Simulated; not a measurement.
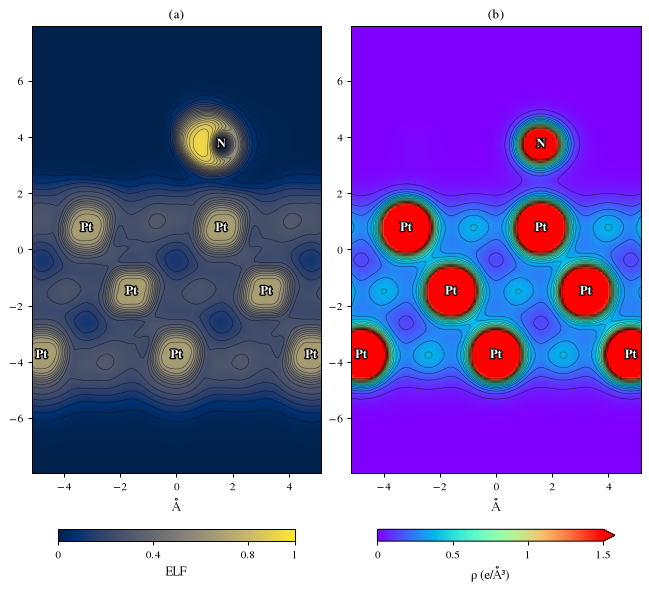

The picture shows: Pt12NO2 (slab). (a) electron localisation function; (b) valence electron density on the (110) plane of the calculation cell, a cut from vacuum to vacuum.

Not relaxed (largest force 0.7 eV/Å).

Theory: Kohn-Sham DFT of a periodic cell, PBE, built-in PAW.

The density is the valence pseudo-density of a PAW calculation; it isn't the true density close to the nuclei.

```
CELL_PARAMETERS angstrom
5.53778 0.00000 0.00000
-2.76889 4.79586 0.00000
0.00000 0.00000 22.52158
ATOMIC_POSITIONS crystal
Pt 0.33333 0.16667 0.35521
Pt 0.33333 0.66667 0.35521
Pt 0.83333 0.16667 0.35521
Pt 0.83333 0.66667 0.35521
Pt 0.66667 0.33333 0.45560
Pt 0.66667 0.83333 0.45560
Pt 0.16667 0.33333 0.45560
Pt 0.16667 0.83333 0.45560
Pt 0.00000 0.50000 0.55598
Pt 0.00000 0.00000 0.55598
Pt 0.50000 0.50000 0.55598
Pt 0.50000 0.00000 0.55598
N 0.50000 0.00000 0.68830
O 0.74250 0.17182 0.68830
O 0.37457 0.75057 0.68830
```

**What do the fields say about this system?**

Atoms in the plane: Pt and N. Pt–Pt (2.77 Å): ρ at the midpoint is about 0.38 e/Å³; the ELF is about 0.30 at the midpoint: no localised pair shows between them. The density dies away to nearly zero in the vacuum. The ELF also peaks beside N, away from the bonds: lone-pair regions. The features right at Pt lie inside the PAW spheres, where the map follows smoothed inner orbitals and isn't to be read closely.

Time and hardware: the PBE single point behind this (15 atoms in its input) needed 78 s on 4 threads of Arm Neoverse V1, with a peak memory of 2.5 GiB. Launch command: `dft run input.yaml --threads 4 --pin off --max-ram 11264MiB --backend cpu --events-out ev --progress --plain --runs-dir out`. The host was shared, so the time is rough. The program was a development build.
